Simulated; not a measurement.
Run report: Mo, single-point calculation

- system: Mo (Im-3m, 1 atom in the cell)
- method: DFT, PBEsol, plane waves, PAW, Ueff = 3 eV on Mo d, no spin polarisation

The structure derives from an entry of the Crystallography Open Database. Figures and captions count atoms from 1; the log counts them from 0 in places.

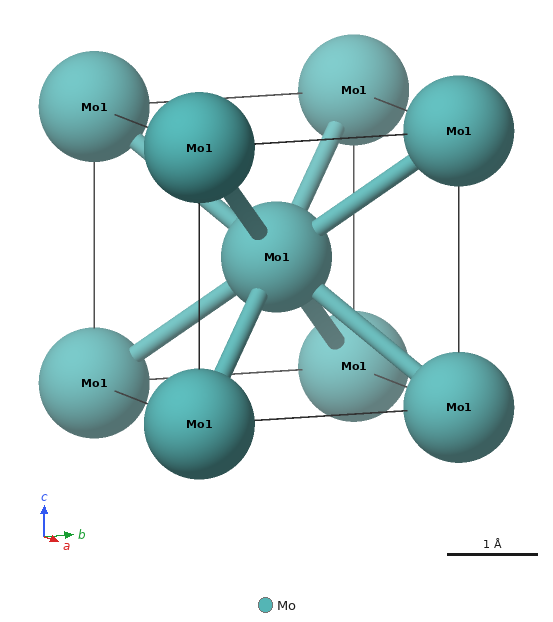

**Figure 1.** The structure (ball-and-stick view of the cell 2 times as large as that of the calculation, set on its symmetry axes, seen slightly off an axis; atoms are numbered from 1 in the order of the input). An atom can appear more than once, as a periodic image.

**Input file**
```yaml
crystal:
  lattice:
    - [2.7100592321, 0.0, 0.0]
    - [0.0, 4.4255081942, 0.0]
    - [0.9033530774, 2.2127540971, 1.2775341736]
  atoms:
    - { symbol: Mo, position: [0.0, 0.0, 0.0] }
basis:
  ecutwfc: 420
kpoints:
  mp_grid: { grid: [13, 8, 26] }
hamiltonian:
  xc: pbesol
  hubbard: { sites: [{ species: Mo, l: d, u_eff: 3.0 }], double_counting: amf }
scf:
  occupations: { method: gaussian, width: 0.1 }
  initial_density: { chi_scale: 0.0 }
output:
  forces: true
  eigenvalues: true
  stress: true
```

Hardware: 2 threads of Arm Neoverse N1, 24 GiB of memory available, shared host.

Run as:
```bash
dft run input.yaml --threads 2 --pin off --max-ram 5120MiB --backend cpu --events-out ev --progress --plain --runs-dir out
```

**What the program printed**
```
Warning: crystal.symmetry: narrowed to the stabiliser of the k-point mesh — unitary ops 48 → 2; excluded 46 operations that carry a point of the 13×8×26 mesh (shift [0, 0, 0]) off the mesh (the run samples exactly the mesh kpoints.mp_grid names, as under crystal.symmetry.detect: false, and its converged state has the mesh's symmetry, not the crystal's; ε∞, the Born charges and the force constants of a linear response (`dielectric:` by the response, `phonons.method: dfpt`) are averaged over those of the crystal's operations that the state keeps within a tolerance, where `mesh_tensors`, `unaveraged_element` or `gamma_mean_max_change_ev_ang2` stands beside them; a row that `dielectric.field_direction` solves alone is averaged likewise, with nothing beside; a Γ-centred mesh of equal divisions is mapped onto itself by every operation and keeps the whole group, as does a half-shifted one under kpoints.further_shifts: images)
Mo: projections on atomic orbitals take those of the free atom [Ar 3d10] 4s2 4p6 4d5 5s1, of charge +0.00 (hamiltonian.pseudopotentials.projection_atoms); the dataset's partial waves leave at most 6.0e-6 of an orbital's norm unspanned inside its sphere
Engine: dft, aarch64-unknown-linux-gnu
Pseudopotentials: kind: paw
Pseudopotential: Mo, paw, valence charge 14, recommended cutoff 420 eV (normal), Mo.paw
Functional definition: PBEsol
  exchange = pbesol_x
  correlation = pbesol_c
Crystal: 1 atoms, lattice volume = 15.322 Å³
Basis set: ecut = 420 eV, 321 PW (Γ), exchange–correlation on 40×60×40 points (8 copies of the dense FFT grid, shifted against one another)
Bands: 11, of which v1, the nominal top of the filled ones, is band 7 counted from 1 (6 counted from 0)
Symmetry: 2 space group operations
k-points: 1354 of 2704
Non-local potential: Mo, projectors of the file, l = 0: 3, l = 1: 2, l = 2: 2, l = 3: 1
PAW form: soft (Blöchl's): semilocal exchange-correlation on the pseudo side does not see the compensation charge
PAW frozen core: Mo, regenerated for the run's functional, and the local potential with it (the file was generated under x = pbe(κ = 0.804, μ = 0.2195149727645171), c = pbe(β = 0.06672455060314922))
PAW one-centre angular grid: Mo, 590 points (default); XC on 64 Gauss nodes
Initial density: superposition of atomic densities (chi_scale 0, normalization cell)
Initial wavefunctions: pseudopotential atomic-orbital guess
Functional: x = pbesol(κ = 0.804, μ = 0.12345679012345678), c = pbesol(β = 0.046)
SCF iter   1: F=—  HF=-4898.177864 eV  |F-HF|=—  |Δ(HF+E_count)|=         —  Δρ=1.11e-1  dr2=1.86e0  ethr=3.10e-3  ⟨swp⟩=5.0  Hψ=82212  notcnv=0
preconditioner: auto → none  [metal: Δε(μ)=0.003 eV  Ē_g=8.836 eV  σ=0.100 eV  W_gap=0.02  n_scr=0 (ndim 8)  ℏωp=23.2 eV  f_vac=0.000  D(μ)=0.46/eV (n_scr^D=0)]
SCF iter   2: F=—  HF=-4897.528894 eV  |F-HF|=—  |Δ(HF+E_count)|=   6.49e-1  Δρ=3.36e-2  dr2=5.66e-2  ethr=3.10e-3  ⟨swp⟩=2.1  Hψ=39421  notcnv=0  defer=73
SCF iter   3: F=—  HF=-4897.539021 eV  |F-HF|=—  |Δ(HF+E_count)|=   1.01e-2  Δρ=1.51e-2  dr2=1.06e-2  ethr=4.05e-4  ⟨swp⟩=1.0  Hψ=15462  notcnv=0  defer=73
SCF iter   4: F=—  HF=-4897.548066 eV  |F-HF|=—  |Δ(HF+E_count)|=   9.04e-3  Δρ=1.53e-3  dr2=1.25e-4  ethr=7.57e-5  ⟨swp⟩=1.0  Hψ=14821  notcnv=0  defer=73
SCF iter   5: F=—  HF=-4897.548417 eV  |F-HF|=—  |Δ(HF+E_count)|=   3.51e-4  Δρ=1.25e-4  dr2=9.64e-7  ethr=8.91e-7  ⟨swp⟩=2.4  Hψ=26395  notcnv=0  defer=73
SCF iter   6: F=—  HF=-4897.548418 eV  |F-HF|=—  |Δ(HF+E_count)|=   6.76e-7  Δρ=2.98e-5  dr2=6.33e-8  ethr=7.14e-10  ⟨swp⟩=5.8  Hψ=74542  notcnv=0
SCF iter   7: F=-4897.548418 eV  HF=-4897.548418 eV  |F-HF|=3.58e-9  |Δ(HF+E_count)|=   4.51e-8  Δρ=9.72e-6  dr2=6.12e-9  ethr=4.52e-10  ⟨swp⟩=2.1  Hψ=51483  notcnv=0
SCF 1 converged in 7 iterations: F = -4897.548418 eV  dr2 = 6.12e-9
  greatest PAW one-centre occupation: 0.999 electrons in one spin orbital (limit 2), on the Mo atom at site 0 (counted from 0), in its partial waves of l = 0
SCF converged after 7 iterations
Free energy (F): -4897.548418 eV
Harris-Foulkes:  -4897.548418 eV  (|F-HF|=3.58e-9)
Internal energy: -4897.545709 eV  (E = F + TS)
E sigma→0 (E₀):  -4897.547064 eV
Entropy (-TS):   -0.002709 eV (-2.709 meV/atom)
Fermi energy:    21.468426 eV
--- Per-component energies (eV) ---
  E_band       = -49.749958
  E_kinetic    = 441.724959
  E_local      = -770.705752  (includes V_loc(G=0)·N_el)
  E_nonlocal   = 144.533945
  E_hartree    = 254.517144
  E_xc         = -182.759668
  E_vxc        = -228.941119  (∫ρ·V_xc dr)
  E_hubbard    = -0.105890  (on-site DFT+U / exact-exchange correction)
  E_vhub       = -0.211786  (the Hubbard potential's part of the band-sum identity)
  E_paw        = -3143.842427  (= ΣΔE_a)
  E_vpaw       = -145.184275  (= ΣTr[D̂ρ^β])
  E_aug_tail   = 0.000041  (compensation charges beyond the density's cutoff)
  E_ewald      = -1641.117361
  E_core_change = 0.209299  (= ΣΔE_core)
  E_smearing   = -0.002709  (= −TS)
  E_closure    = 0.000000  (closes the sum)
  Σ components = -4897.548418   (vs F -4897.548418, Δ=0.00e0)
DFT+U double counting: amf (around mean field; hamiltonian.hubbard.double_counting)
--- Forces (eV/Å), atoms counted from 1 ---
  atom   1  Mo     0.00000000     0.00000000     0.00000000
  max |Σ_I F_I| component: 0.00e0 eV/Å
--- Stress (GPa, compression-positive) ---
        1.831378       0.167308       0.125341
        0.167307       1.926187      -0.054347
        0.125343      -0.054346       2.268766
  P = ⅓ Tr σ = 2.0088 GPa (20.088 kbar)
--- Band table (eV; the first three rows and the last of 1354) ---
  k-point 0: bands = ["-39.7257", "-12.9647", "-12.9545", "-12.9536", "14.1271", "19.8650", "19.8686", "19.8768", "23.4513", "23.4529", "36.1540"]
  k-point 1: bands = ["-39.7135", "-13.0257", "-12.9704", "-12.9685", "14.3280", "19.7852", "19.8170", "20.0663", "23.2785", "23.4579", "36.3056"]
  k-point 2: bands = ["-39.6791", "-13.2201", "-13.0135", "-12.9876", "14.8885", "19.5357", "19.6482", "20.6676", "22.8939", "23.5192", "36.7240"]
  k-point 1353: bands = ["-39.4449", "-14.3869", "-13.4458", "-13.0142", "16.2427", "18.0014", "21.6917", "23.0830", "24.7392", "26.0709", "33.6311"]
Occupation matrices written to [file]
```

**Summary**

| quantity | value |
| --- | --- |
| outcome | converged |
| space group (tolerance 0.01 Å) | Im-3m (229) |
| electrons treated | 14 |
| free energy | −4897.5484 eV |
| Fermi energy | 21.468 eV |
| gap on the k-point mesh | none (metallic) |
| pressure | 2.01 GPa |
| largest force (length of the vector) | under 0.001 eV/Å |
| wall time | 23 s (CPU time 46 s) |
| peak memory | 0.57 GiB |

**Remarks**

Settings chosen away from the usual ones: scf.initial_density.chi_scale set to 0.0; hamiltonian.hubbard set to {"sites": [{"species": "Mo", "l": "d", "u_eff": 3.0}], "double_counting": "amf"}. Warnings of the run: the k-point mesh lowers the symmetry that the run can use.
